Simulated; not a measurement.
# Lu: Eliashberg function

Lu, hexagonal, space group P6₃/mmc (No. 194), a = 3.505 Å and c = 5.463 Å. Computed with PBE: phonons by linear response on 6 × 6 × 3 wavevectors and couplings interpolated to a 36 × 36 × 20 mesh, at the computed lattice constants.

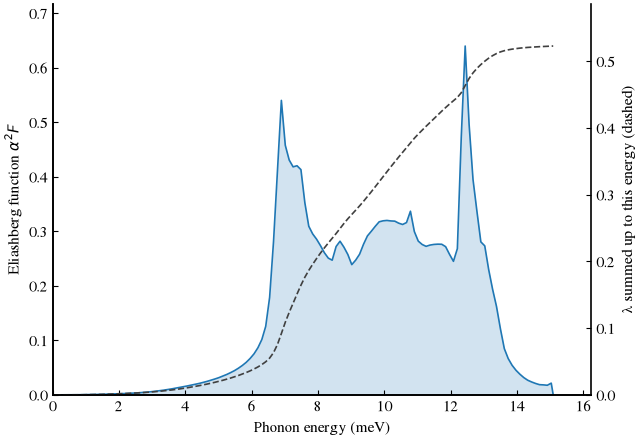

α²F counts the phonons at each energy, weighted by how strongly they scatter electrons at the Fermi level; λ is twice the integral of α²F(ω)/ω. The dashed line ends at λ = 0.52. Half of it comes from phonons under 8.9 meV, although α²F peaks at 12.4 meV: each phonon counts with one over its energy. The logarithmic mean of the phonon energies, weighted by the coupling, is 8.7 meV. With μ* = 0.1 for the Coulomb repulsion the Allen–Dynes formula turns these numbers into a superconducting transition near 1 K, an estimate that depends strongly on λ and μ*.

Measured cost: 5.6 min on 1 × NVIDIA GB200 (shared by up to 2 runs) with 16 threads of Arm Neoverse V2, shared host (DFPT phonons and electron-phonon coupling, PBE, Lu, 2 atoms, k-mesh 18×18×9, cutoff 420 eV, q-mesh 6×6×3, dense mesh 36×36×20).
